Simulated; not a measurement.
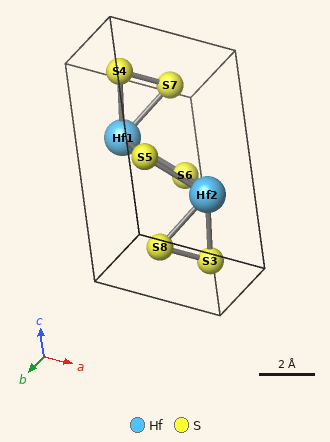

The structure (ball-and-stick view of the cell of the calculation, seen at an oblique angle; atoms are numbered from 1 in the order of the input).

**Single-point calculation, with input and output: HfS3 (charge +0.5)**

HfS3 (P2₁/m, 8 atoms in the cell, total charge +0.5), computed with DFT PBE, scalar-relativistic, plane waves, PAW, no spin polarisation.

The structure derives from a Materials Project entry. Figures and captions count atoms from 1; the log counts them from 0 in places.

## Input file
```yaml
crystal:
  lattice:
    - [5.1340115123, 0.0, 0.0]
    - [0.0, 3.59888445, 0.0]
    - [-1.205881944, 0.0, 9.0894540011]
  atoms:
    - { symbol: Hf, position: [0.28558485, 0.75, 0.65135954] }
    - { symbol: Hf, position: [0.71441515, 0.25, 0.34864046] }
    - { symbol: S, position: [0.87572904, 0.75, 0.17818478] }
    - { symbol: S, position: [0.12427096, 0.25, 0.82181522] }
    - { symbol: S, position: [0.23770236, 0.25, 0.44809899] }
    - { symbol: S, position: [0.76229764, 0.75, 0.55190101] }
    - { symbol: S, position: [0.52715722, 0.25, 0.82195145] }
    - { symbol: S, position: [0.47284278, 0.75, 0.17804855] }
total_charge: 0.5
basis:
  ecutwfc: 500
  fft_grid_basis: typed
kpoints:
  mp_grid: { grid: [6, 8, 4] }
hamiltonian:
  xc: pbe
  pseudopotentials: { kind: paw }
scf:
  occupations: { method: gaussian, width: 0.05 }
output:
  forces: true
  stress: true
  eigenvalues: true
  bader: true
  write_density: true
  volumetric_format: npy
```

Hardware: 2 threads of Arm Neoverse N1, 98 GiB of memory available, shared host.

Launched with:
```bash
dft run input.yaml --threads 2 --pin off --max-ram 4096MiB --backend cpu --events-out ev --progress --plain --runs-dir out
```

## Output
```
Engine: dft, aarch64-unknown-linux-gnu
Pseudopotentials: kind: paw
Pseudopotential: Hf, paw, valence charge 26, recommended cutoff 420 eV (normal), Hf.paw
Pseudopotential: S, paw, valence charge 6, recommended cutoff 420 eV (normal), S.paw
Functional definition: PBE
  parameter kappa = 0.804
  parameter beta = 0.06672455060314922
  exchange = pbe_x(kappa = kappa, mu = beta*pi^2/3)
  correlation = pbe_c(beta = beta)
Crystal: 8 atoms, lattice volume = 167.943 Å³
Basis set: ecut = 500 eV, 4285 PW (Γ), exchange–correlation on 80×54×144 points (8 copies of the dense FFT grid, shifted against one another)
Bands: 53, of which v1, the nominal top of the filled ones, is band 44 counted from 1 (43 counted from 0)
Symmetry: 4 space group operations
Space group: P21/m (ITA 11), of the structure as read, at distance tolerance 5.5e-5 Å
k-points: 70 of 192
Non-local potential: Hf, projectors of the file, l = 0: 3, l = 1: 2, l = 2: 2, l = 3: 3
Non-local potential: S, projectors of the file, l = 0: 2, l = 1: 2, l = 2: 2
PAW form: soft (Blöchl's): semilocal exchange-correlation on the pseudo side does not see the compensation charge
PAW one-centre angular grid: Hf, 590 points (default); XC on 64 Gauss nodes
PAW one-centre angular grid: S, 110 points (default); XC on 64 Gauss nodes
Initial density: superposition of atomic densities (neutral atoms scaled as one to the charged cell's electrons: chi_scale 0, normalization atom), corrected by the library's trained network
Initial wavefunctions: pseudopotential atomic-orbital guess
Functional: x = pbe(κ = 0.804, μ = 0.2195149727645171), c = pbe(β = 0.06672455060314922)
SCF iter   1: F=—  HF=-36869.911756 eV  |F-HF|=—  |Δ(HF+E_count)|=         —  Δρ=3.09e-2  dr2=6.29e0  ethr=1.77e-3  ⟨swp⟩=6.0  Hψ=14750  notcnv=0  defer=3
preconditioner: auto → LDOS  [metal: Δε(μ)=0.005 eV  Ē_g=11.898 eV  σ=0.050 eV  W_gap=0.06  n_scr=40 (ndim 8)  ℏωp=24.2 eV  f_vac=0.067  D(μ)=7.04/eV (n_scr^D=62)  β→1.0]
SCF iter   2: F=—  HF=-36869.023138 eV  |F-HF|=—  |Δ(HF+E_count)|=   8.89e-1  Δρ=1.95e-2  dr2=7.05e-1  ethr=1.77e-3  ⟨swp⟩=3.0  Hψ=8202  notcnv=0  defer=205
SCF iter   3: F=—  HF=-36868.991026 eV  |F-HF|=—  |Δ(HF+E_count)|=   3.21e-2  Δρ=8.48e-3  dr2=3.79e-1  ethr=8.05e-4  ⟨swp⟩=3.0  Hψ=7398  notcnv=0  defer=205
SCF iter   4: F=—  HF=-36868.876603 eV  |F-HF|=—  |Δ(HF+E_count)|=   1.14e-1  Δρ=3.67e-3  dr2=1.07e-1  ethr=4.34e-4  ⟨swp⟩=2.4  Hψ=6551  notcnv=0  defer=206
SCF iter   5: F=—  HF=-36868.863128 eV  |F-HF|=—  |Δ(HF+E_count)|=   1.35e-2  Δρ=1.29e-3  dr2=7.25e-3  ethr=1.22e-4  ⟨swp⟩=2.2  Hψ=4894  notcnv=0  defer=206
SCF iter   6: F=—  HF=-36868.862097 eV  |F-HF|=—  |Δ(HF+E_count)|=   1.03e-3  Δρ=4.75e-4  dr2=6.77e-4  ethr=8.28e-6  ⟨swp⟩=2.3  Hψ=5700  notcnv=0  defer=206
SCF iter   7: F=—  HF=-36868.862068 eV  |F-HF|=—  |Δ(HF+E_count)|=   2.96e-5  Δρ=2.07e-4  dr2=1.40e-4  ethr=7.74e-7  ⟨swp⟩=2.0  Hψ=4659  notcnv=0  defer=206
SCF iter   8: F=—  HF=-36868.862049 eV  |F-HF|=—  |Δ(HF+E_count)|=   1.89e-5  Δρ=9.28e-5  dr2=3.26e-5  ethr=1.60e-7  ⟨swp⟩=2.0  Hψ=4659  notcnv=0  defer=206
SCF iter   9: F=—  HF=-36868.862105 eV  |F-HF|=—  |Δ(HF+E_count)|=   5.66e-5  Δρ=3.87e-5  dr2=4.71e-6  ethr=3.72e-8  ⟨swp⟩=2.0  Hψ=4741  notcnv=0  defer=206
SCF iter  10: F=—  HF=-36868.862104 eV  |F-HF|=—  |Δ(HF+E_count)|=   8.93e-7  Δρ=1.17e-5  dr2=3.77e-7  ethr=5.38e-9  ⟨swp⟩=2.0  Hψ=4675  notcnv=0  defer=206
SCF iter  11: F=-36868.862104 eV  HF=-36868.862104 eV  |F-HF|=3.42e-8  |Δ(HF+E_count)|=   6.02e-9  Δρ=4.52e-6  dr2=4.90e-8  ethr=1.14e-10  ⟨swp⟩=12.6  Hψ=18466  notcnv=0
SCF 1 converged in 11 iterations: F = -36868.862104 eV  dr2 = 4.90e-8
  greatest PAW one-centre occupation: 0.998 electrons in one spin orbital (limit 2), on the Hf atom at site 1 (counted from 0), in its partial waves of l = 0
```

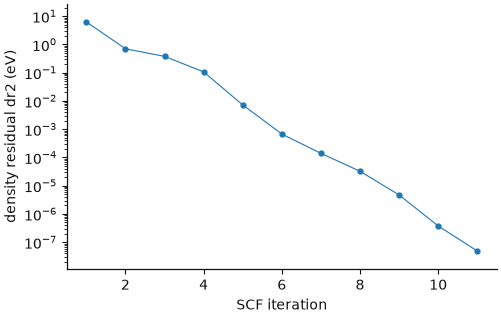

Convergence of the self-consistent field: density residual dr2 against the SCF iteration. The residual falls at every step.

```
SCF converged after 11 iterations
Free energy (F): -36868.862104 eV
Harris-Foulkes:  -36868.862104 eV  (|F-HF|=3.42e-8)
Internal energy: -36868.855396 eV  (E = F + TS)
E sigma→0 (E₀):  -36868.858750 eV
Entropy (-TS):   -0.006708 eV (-0.839 meV/atom)
Fermi energy:    8.481270 eV
--- Per-component energies (eV) ---
  E_band       = -410.627077
  E_kinetic    = 1476.030314
  E_local      = -18167.454877  (includes V_loc(G=0)·N_el)
  E_nonlocal   = -2316.579657
  E_hartree    = 8412.238932
  E_xc         = -1177.241044
  E_vxc        = -1050.063865  (∫ρ·V_xc dr)
  E_paw        = -17454.127688  (= ΣΔE_a)
  E_vpaw       = 2822.953032  (= ΣTr[D̂ρ^β])
  E_aug_tail   = 0.000004  (compensation charges beyond the density's cutoff)
  E_ewald      = -7641.721380
  E_smearing   = -0.006708  (= −TS)
  E_closure    = 0.000000  (closes the sum)
  E_deformation_potential = 7.765058  (in the stress; not in F)
  Σ components = -36868.862104   (vs F -36868.862104, Δ=0.00e0)
--- Forces (eV/Å), atoms counted from 1 ---
  atom   1  Hf    -0.00485278    -0.00000000    -0.05984005
  atom   2  Hf     0.00485278     0.00000000     0.05984005
  atom   3  S      0.31760627     0.00000000    -0.18457112
  atom   4  S     -0.31760627    -0.00000000     0.18457112
  atom   5  S      0.00628742    -0.00000000    -0.37306610
  atom   6  S     -0.00628742     0.00000000     0.37306610
  atom   7  S      0.31579231     0.00000000     0.16306442
  atom   8  S     -0.31579231    -0.00000000    -0.16306442
  max |Σ_I F_I| component: 5.55e-17 eV/Å
--- Stress (GPa, compression-positive) ---
        2.617284      -0.000000       0.031919
       -0.000000       1.803690       0.000000
        0.031919       0.000000       3.445063
  P = ⅓ Tr σ = 2.6220 GPa (26.220 kbar)
--- Band table (eV; the first three rows and the last of 70) ---
  k-point 0: bands = ["-52.9684", "-52.9676", "-21.7445", "-21.7172", "-21.6178", "-21.6106", "-21.5589", "-21.5399", "-6.4566", "-6.2072", "-4.0355", "-3.1179", "-2.9779", "-2.9761", "-2.9666", "-2.9492", "-2.9431", "-2.9412", "-2.9380", "-2.9368", "-2.9325", "-2.9287", "-2.9255", "-2.9058", "-2.9044", "-2.5399", "-1.3390", "-1.3231", "2.9699", "3.2493", "3.8501", "4.1637", "4.3612", "5.1997", "5.3352", "6.3185", "6.6509", "7.6339", "8.0975", "8.2965", "8.3057", "8.4357", "8.5228", "8.6847", "9.9182", "10.5670", "12.4995", "12.5705", "12.8259", "13.0812", "13.2503", "13.4232", "13.4349"]
  k-point 1: bands = ["-52.9684", "-52.9676", "-21.7445", "-21.7172", "-21.6178", "-21.6106", "-21.5589", "-21.5399", "-6.4235", "-6.2472", "-4.0254", "-3.1181", "-2.9779", "-2.9761", "-2.9673", "-2.9470", "-2.9431", "-2.9412", "-2.9380", "-2.9367", "-2.9325", "-2.9287", "-2.9251", "-2.9058", "-2.9044", "-2.5403", "-1.3408", "-1.3214", "3.0064", "3.2544", "3.5287", "4.1655", "4.7233", "5.2117", "5.3165", "6.3817", "6.6703", "7.4520", "8.0350", "8.3095", "8.3632", "8.4319", "8.5008", "8.6653", "9.8765", "10.6124", "12.4877", "12.5776", "12.8543", "13.0198", "13.2855", "13.3509", "13.4212"]
  k-point 2: bands = ["-52.9684", "-52.9676", "-21.7444", "-21.7172", "-21.6178", "-21.6106", "-21.5589", "-21.5399", "-6.3461", "-6.3314", "-4.0155", "-3.1184", "-2.9779", "-2.9761", "-2.9678", "-2.9450", "-2.9431", "-2.9412", "-2.9381", "-2.9366", "-2.9325", "-2.9287", "-2.9246", "-2.9058", "-2.9044", "-2.5407", "-1.3423", "-1.3199", "3.1272", "3.1673", "3.3366", "4.1656", "4.9692", "5.2300", "5.2917", "6.5067", "6.6899", "7.1903", "8.0241", "8.3145", "8.3845", "8.4247", "8.4808", "8.6537", "9.8482", "10.6437", "12.4773", "12.5845", "12.9137", "12.9459", "13.2939", "13.3078", "13.4131"]
  k-point 69: bands = ["-52.9641", "-52.9641", "-21.7781", "-21.7781", "-21.6989", "-21.6989", "-21.5369", "-21.5369", "-5.7832", "-5.7832", "-3.1752", "-3.1752", "-2.9820", "-2.9820", "-2.9729", "-2.9729", "-2.9536", "-2.9536", "-2.9385", "-2.9385", "-2.9269", "-2.9269", "-2.9117", "-2.9117", "-2.7256", "-2.7256", "-1.8428", "-1.8428", "3.2195", "3.2195", "4.8085", "4.8085", "5.3998", "5.3998", "5.4914", "5.4914", "5.8283", "5.8283", "6.7852", "6.7852", "7.1649", "7.1649", "7.6563", "7.6563", "10.6305", "10.6305", "12.3800", "12.3800", "12.7214", "12.7214", "13.2710", "13.2710", "14.0054"]
--- Bader charges: 8 sites ---
  site symbol  charge [e]  shift [e]
     0     Hf      2.1075     0.0008
     1     Hf      2.1075     0.0008
     2      S     -0.4140     0.0002
     3      S     -0.4140     0.0002
     4      S     -1.0223     0.0003
     5      S     -1.0223     0.0003
     6      S     -0.4211     0.0002
     7      S     -0.4211     0.0002
  estimated error of the sums over rays = 6.4e-4 e
```

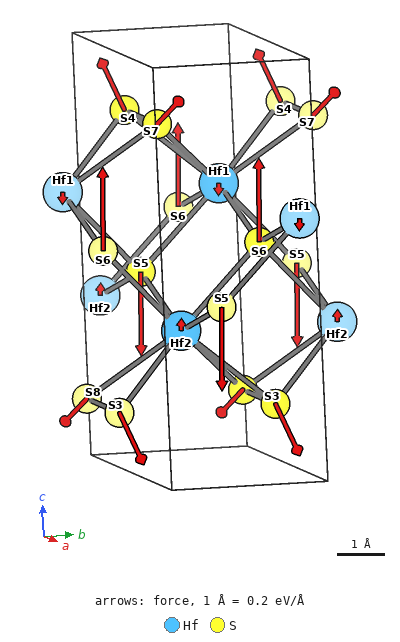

Forces on the atoms as red arrows (ball-and-stick view of the cell of the calculation, seen slightly off an axis; neighbours outside the cell are drawn fainter; atoms are numbered from 1 in the order of the input). The largest act on S3, S4, S5, S6 (0.37 eV/Å); S7, S8 (0.36 eV/Å). The geometry is not a stationary point of this energy.

## Key numbers

- outcome: converged
- space group (tolerance 0.01 Å): P2₁/m (11)
- electrons treated: 87.500
- free energy: −36868.8621 eV
- Fermi energy: 8.481 eV
- gap on the k-point mesh: none (metallic)
- pressure: 2.62 GPa
- largest force (length of the vector): 0.373 eV/Å
- wall time: 1.9 min (CPU time 3.7 min)
- peak memory: 0.83 GiB

## Notes

Spin–orbit coupling is left out, which matters for Hf.
